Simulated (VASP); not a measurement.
# Sr: one change and its effect

System: Sr (P-1, 1 atom in the cell).
Method of run 1: Kohn-Sham DFT of a periodic cell, r2SCAN, VASP PAW PBE potentials, recommended, no spin polarisation (VASP 6.6.1).

The structure derives from an entry of the Crystallography Open Database. 

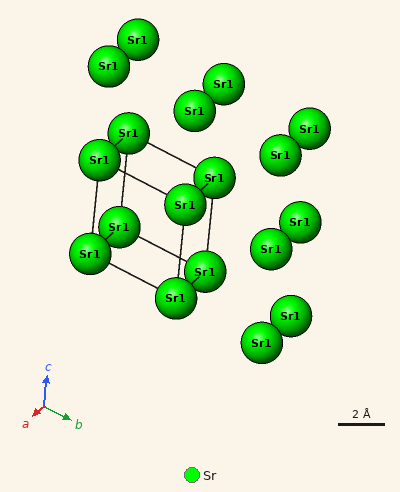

Fig. 1: The structure as given in the input (spheres-only view of the cell of the calculation, repeated 1 × 2 × 2, seen slightly off an axis; atoms are numbered from 1 in the order of the input).

**INCAR, run 1**
```
PREC     = Accurate       # precision mode
ENCUT    = 520            # plane-wave cutoff, eV
EDIFF    = 1E-6           # SCF threshold, eV
ISMEAR   = 1              # smearing method
SIGMA    = 0.1            # smearing width, eV
LREAL    = F              # projectors in reciprocal space
LASPH    = T              # aspherical terms in the spheres
NELM     = 60             # most SCF steps
ALGO     = Normal         # electronic algorithm
ISIF     = 2              # what is computed and relaxed
LWAVE    = F              # write WAVECAR
LCHARG   = F              # write CHGCAR
METAGGA  = R2SCAN         # meta-GGA
LMIXTAU  = T            
NBANDS   = 21             # bands
```

**KPOINTS, run 1**
```
regular mesh
0
Gamma
  6 6 6
```

**POSCAR, run 1**
```
Sr
1.0
   -2.3474700000      2.4207620000      2.4214970000
    2.4701110000     -2.4491940000      2.5725690000
    2.3146030000      2.4163270000     -2.4499280000
Sr
1
Direct
   -0.0002100000     -0.0002130000     -0.0053590000
```

Command:
```bash
cat potpaw_PBE.64/Sr_sv/POTCAR > POTCAR
mpirun -np 1 vasp_std > vasp.out
```

Hardware: 1 thread of Intel Xeon (Sapphire Rapids), 256 GiB of memory available, shared host.

**OSZICAR and lines of OUTCAR (run 1)**
```
N       E                     dE             d eps       ncg     rms          rms(c)
DAV:   1     0.227835583390E+02    0.22784E+02   -0.43741E+03  4704   0.421E+02
DAV:   2    -0.170401008056E+02   -0.39824E+02   -0.38638E+02  6088   0.112E+02
DAV:   3    -0.187262386403E+02   -0.16861E+01   -0.16417E+01  6657   0.151E+01
DAV:   4    -0.187747982045E+02   -0.48560E-01   -0.48501E-01  5661   0.209E+00
DAV:   5    -0.187755741959E+02   -0.77599E-03   -0.77597E-03  5934   0.225E-01    0.698E+00
DAV:   6    -0.149297409625E+02    0.38458E+01   -0.24691E+00  7666   0.412E+00    0.622E+00
DAV:   7    -0.149724438289E+02   -0.42703E-01   -0.37062E-01  4859   0.266E+00    0.614E+00
[...]
DAV:  18    -0.150790535977E+02   -0.15565E-03   -0.15154E-05  5600   0.186E-02    0.855E-02
DAV:  19    -0.150790519073E+02    0.16904E-05   -0.34875E-07  5227   0.286E-03    0.942E-02
DAV:  20    -0.150784399988E+02    0.61191E-03   -0.11030E-04  4729   0.504E-02    0.605E-02
DAV:  21    -0.150781105531E+02    0.32945E-03   -0.13095E-04  4854   0.471E-02    0.618E-02
DAV:  22    -0.150781143379E+02   -0.37849E-05   -0.17305E-05  5533   0.257E-02    0.655E-02
DAV:  23    -0.150781176022E+02   -0.32642E-05   -0.25598E-06  5034   0.972E-03    0.417E-02
DAV:  24    -0.150781221698E+02   -0.45676E-05   -0.36601E-06  4799   0.115E-02    0.138E-02
DAV:  25    -0.150781237817E+02   -0.16119E-05   -0.33420E-07  4965   0.248E-03    0.142E-02
DAV:  26    -0.150781228067E+02    0.97505E-06   -0.11152E-06  4759   0.587E-03
   1 F= -.15078123E+02 E0= -.15077911E+02  d E =-.635711E-03
[... from OUTCAR:]
  free energy    TOTEN  =       -15.07812281 eV
  energy without entropy =      -15.07748710  energy(sigma->0) =      -15.07791090
 E-fermi :   1.4690     XC(G=0):  -7.6292     alpha+bet : -5.8426
  free  energy   TOTEN  =       -15.0781228067 eV
  energy  without entropy=      -15.0774870957  energy(sigma->0) =      -15.07791090
```

The input of run 2 differs as follows (lines with − go, lines with + come):
```diff
-NBANDS   = 21             # bands
+NBANDS   = 7              # bands
```

Predict how the results change.

Both reach the same energy, so the change doesn't alter the result. The SCF takes 33 iterations against 26. On the same kind of shared host run 2 took about 0.51 times as long.

**OSZICAR and lines of OUTCAR (run 2)**
```
N       E                     dE             d eps       ncg     rms          rms(c)
DAV:   1     0.327765220330E+02    0.32777E+02   -0.49535E+03  1575   0.126E+03
DAV:   2    -0.162022154197E+02   -0.48979E+02   -0.48605E+02  1694   0.213E+02
DAV:   3    -0.186373141121E+02   -0.24351E+01   -0.24213E+01  2443   0.436E+01
DAV:   4    -0.187688833312E+02   -0.13157E+00   -0.12929E+00  2247   0.851E+00
DAV:   5    -0.187755138540E+02   -0.66305E-02   -0.65476E-02  2667   0.103E+00    0.698E+00
DAV:   6    -0.149169352911E+02    0.38586E+01   -0.33818E+00  1575   0.124E+01    0.617E+00
DAV:   7    -0.149773773686E+02   -0.60442E-01   -0.70047E-01  1757   0.877E+00    0.585E+00
[...]
DAV:  25    -0.150785079942E+02   -0.14163E-03   -0.70291E-05  2401   0.102E-01    0.407E-01
DAV:  26    -0.150781415530E+02    0.36644E-03   -0.78153E-04  1568   0.445E-01    0.157E-01
DAV:  27    -0.150781950653E+02   -0.53512E-04   -0.21413E-04  2324   0.193E-01    0.852E-02
DAV:  28    -0.150781232943E+02    0.71771E-04   -0.34012E-05  1750   0.544E-02    0.721E-02
DAV:  29    -0.150781364909E+02   -0.13197E-04   -0.33779E-05  1883   0.783E-02    0.183E-02
DAV:  30    -0.150781309213E+02    0.55696E-05   -0.74312E-06  2443   0.251E-02    0.105E-02
DAV:  31    -0.150781275327E+02    0.33886E-05   -0.18194E-06  1638   0.216E-02    0.472E-03
DAV:  32    -0.150781224261E+02    0.51065E-05   -0.19109E-06  1589   0.149E-02    0.162E-03
DAV:  33    -0.150781222615E+02    0.16466E-06   -0.34363E-07   868   0.976E-03
   1 F= -.15078122E+02 E0= -.15077910E+02  d E =-.637157E-03
[... from OUTCAR:]
  free energy    TOTEN  =       -15.07812226 eV
  energy without entropy =      -15.07748510  energy(sigma->0) =      -15.07790988
 E-fermi :   1.4686     XC(G=0):  -7.6296     alpha+bet : -5.8426
  free  energy   TOTEN  =       -15.0781222615 eV
  energy  without entropy=      -15.0774851045  energy(sigma->0) =      -15.07790988
```

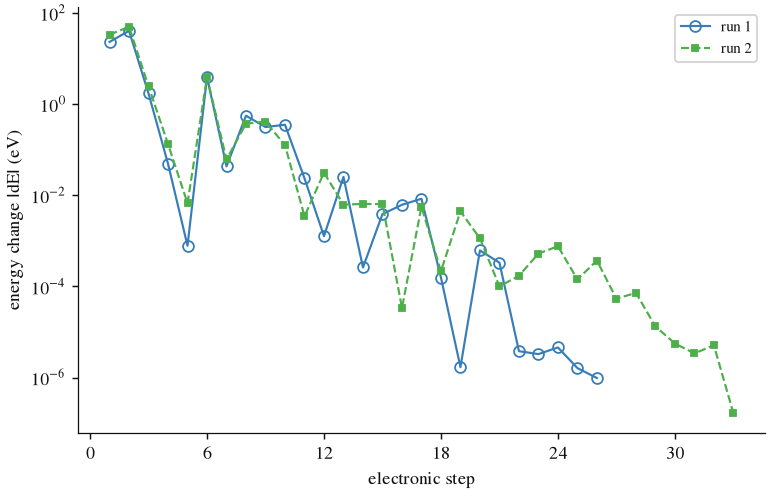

Fig. 2: Convergence of the two runs: energy change |dE| against the electronic step. Run 1 takes 26 steps in all, and run 2 takes 33.

**The two runs side by side**

```csv
quantity,run 1,run 2
outcome,converged,converged
free energy per atom (eV),−15.0781,−15.0781
"energy per atom, smearing taken to zero (eV)",−15.0779,−15.0779
gap on the mesh (eV),0.00,0.00
pressure (GPa),−0.33,−0.34
largest force (eV/Å),0.000,0.000
SCF iterations,26,33
irreducible k-points,112,112
plane waves at Γ,1572,1572
```

For run 2: The settings depart from the standard set-up of this series, which can bear on the numbers.

Of two timed runs behind this (r2SCAN single point), the shorter needed 3.2 min of wall time and the longer 6.2 min, on one MPI rank of Intel Xeon Platinum 8488C (Sapphire Rapids). The machines were shared, so the times are rough.
